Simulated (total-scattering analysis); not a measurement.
# Picking out the neighbours of Ni in liquid Ni₅₀Al₅₀

The sample is liquid Ni₅₀Al₅₀ at 2200 K, 450 atoms in a periodic box. The method: classical molecular dynamics, 2NN MEAM potential (Wang, Kwon, Kim and Lee, npj Comput. Mater. 9, 60 (2023)). The density is 4.72 g/cm³. All curves are averages over 8.4 ps. How it was made: 450 atoms placed at random at 4.54 g/cm³, melted at 2330 K for 8 ps, cooled at 200 K/ps. Whether it lies above its melting point isn't tested. F(Q) was worked out twice from the same atoms, with all Ni as ⁵⁸Ni and as ⁶²Ni.

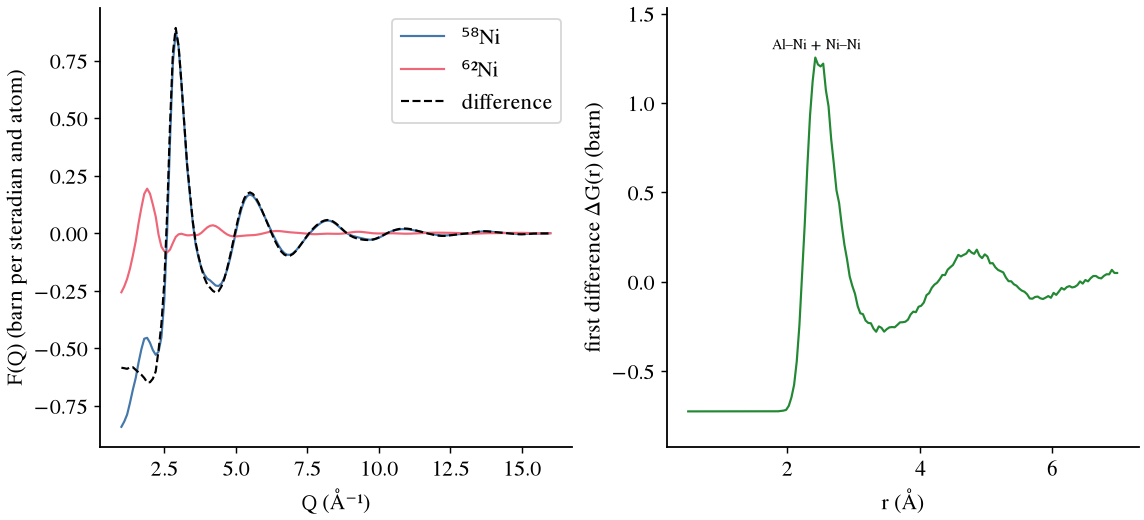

⁵⁸Ni scatters neutrons with a length of 14.40 fm, ⁶²Ni with −8.70 fm. All other atoms scatter as before, so in the difference of the two F(Q) every pair without Ni cancels. What is left weighs Al–Ni with 55 % and Ni–Ni with 45 %. The right panel shows the same difference by distance, taken straight from the pair functions: a peak at 2.43 Å for Al–Ni and Ni–Ni. The negative length of ⁶²Ni turns the waves of its pairs with other elements upside down, where they cancel part of the others: its F(Q) varies much less.

Cost of the run (LAMMPS, dynamics of 12090 steps in all, AlNi, 450 atoms): 80 s of wall time on 1 thread of Intel Xeon Platinum 8375C at 2.90GHz (Ice Lake), shared host.
